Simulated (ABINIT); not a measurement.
A series of runs on SiO2 (P6_422).

```
Si O
1.0
     5.06052    0.00000    0.00000
    -2.53026    4.38254    0.00000
     0.00000    0.00000    5.54135
Si O
3 6
Direct
  0.00000 0.50000 0.33333
  0.50000 0.50000 0.66667
  0.50000 0.00000 0.00000
  0.58279 0.79139 0.83333
  0.79139 0.58279 0.50000
  0.79139 0.20861 0.16667
  0.41721 0.20861 0.83333
  0.20861 0.41721 0.50000
  0.20861 0.79139 0.16667
```

The cell and positions are those that the Materials Project relaxed with its own functionals (PBE, PBE+U or r2SCAN), kept fixed.

G0W0 on LDA (3×3×2 mesh, Godby-Needs plasmon pole), bands and screening cutoff raised together. Program: ABINIT 10.8.3.

```tsv
run	1000 / bands	G0W0 gap (eV)
588 bands, screening to 201.4 eV	1.701	8.686
413 bands, screening to 157 eV	2.421	8.610
286 bands, screening to 120.8 eV	3.497	8.509
135 bands, screening to 68.6 eV	7.407	8.383
94 bands, screening to 50.3 eV	10.64	8.533
```

Fit the values against 1000 / bands by a straight line and predict the withheld run, 194 bands, screening to 90.6 eV (1000 / bands = 5.155). How good is the prediction?

Least squares: the means are x = 5.133 and y = 8.544 eV; Σ(x − x̄)(y − ȳ) = -1.036 and Σ(x − x̄)² = 57.29, so the slope is -0.01808.

G0W0: 8.637 −0.01808 x eV, with an r.m.s. residual of 0.081 eV. It predicts 8.544 eV; the run gave 8.407 eV, a miss of −0.137 eV, 45 % of the range of the series. The form is too simple for this series: the cheapest rung is not yet where the law holds.

With all rows in place the slope between neighbours lies between -0.1055 and +0.04643, so the series is no line and its intercept is not to be trusted.

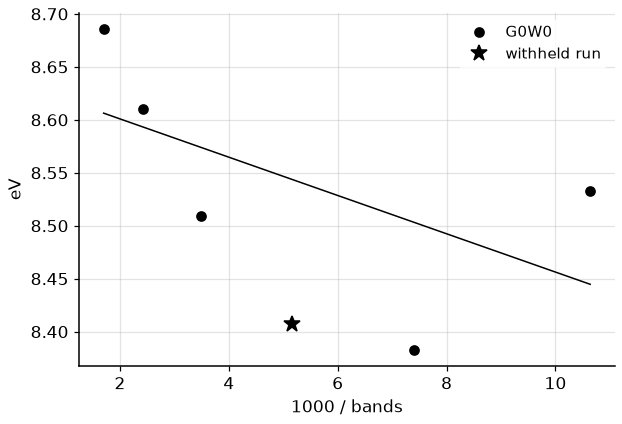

The fit and the withheld run.

Limits: not at the basis limit; coarse k mesh.

Measured cost of this study's runs, whether or not they are used above (ABINIT, LDA, SiO2, 9 atoms, cutoff 36 Ha), on shared hosts:

| run | k-mesh | bands | screening cutoff | frequencies | hardware | wall time |
| --- | --- | --- | --- | --- | --- | --- |
| SCF | 6×6×4 | – | – | – | 8 MPI ranks of Arm Neoverse V1 | 44 s |
| states at fixed density | 3×3×2 | 646 | – | – | 6 MPI ranks of Arm Neoverse V1 | 11 min |
| screening | 3×3×2 | 94 | 1.9 Ha | plasmon pole | 8 MPI ranks of Arm Neoverse V1 | 20 s |
| G0W0 self-energy | 3×3×2 | 94 | 1.9 Ha | plasmon pole | 8 MPI ranks of Arm Neoverse V1 | 3.6 s |
| screening | 3×3×2 | 135 | 2.5 Ha | plasmon pole | 8 MPI ranks of Arm Neoverse V1 | 33 s |
| G0W0 self-energy | 3×3×2 | 135 | 2.5 Ha | plasmon pole | 8 MPI ranks of Arm Neoverse V1 | 4.7 s |
| screening | 3×3×2 | 194 | 3.3 Ha | plasmon pole | 8 MPI ranks of Arm Neoverse V1 | 66 s |
| G0W0 self-energy | 3×3×2 | 194 | 3.3 Ha | plasmon pole | 8 MPI ranks of Arm Neoverse V1 | 8.5 s |
| screening | 3×3×2 | 286 | 4.4 Ha | plasmon pole | 8 MPI ranks of Arm Neoverse V1 | 1.8 min |
| G0W0 self-energy | 3×3×2 | 286 | 4.4 Ha | plasmon pole | 8 MPI ranks of Arm Neoverse V1 | 18 s |
| screening | 3×3×2 | 413 | 5.8 Ha | plasmon pole | 8 MPI ranks of Arm Neoverse V1 | 3.5 min |
| G0W0 self-energy | 3×3×2 | 413 | 5.8 Ha | plasmon pole | 8 MPI ranks of Arm Neoverse V1 | 53 s |
| screening | 3×3×2 | 588 | 7.4 Ha | plasmon pole | 8 MPI ranks of Arm Neoverse V1 | 6.8 min |
| G0W0 self-energy | 3×3×2 | 588 | 7.4 Ha | plasmon pole | 8 MPI ranks of Arm Neoverse V1 | 2.3 min |

Each time is that of one step. Some steps read the files of earlier runs, which need not all be listed here.

[Paths, hosts, dates, memory and timing lines, banners, echoed tables and standing remarks are left out of the program output.]

[Logs are printed without paths, hosts, clocks, repeated set-up lines and the standing remarks that a program may print on its own settings, such as how far it seeks lower states.]

[Runs of the session that timed out or met a known fault of the program may be left out.]

[Hosts, paths, dates, database ids (printed as entryN), source tags and the programs' standing remarks are cut or masked in the printed files.]

[G0W0 gaps are taken among the corrected bands and points alone; a level outside them can change the order at an edge.]

[Where the unnamed code stands beside ABINIT at settings called matched, ABINIT's density can come from a denser mesh and the files from another edition; pairs whose starting gaps differed by over 0.03 eV were left out, so agreement reads better than it is.]
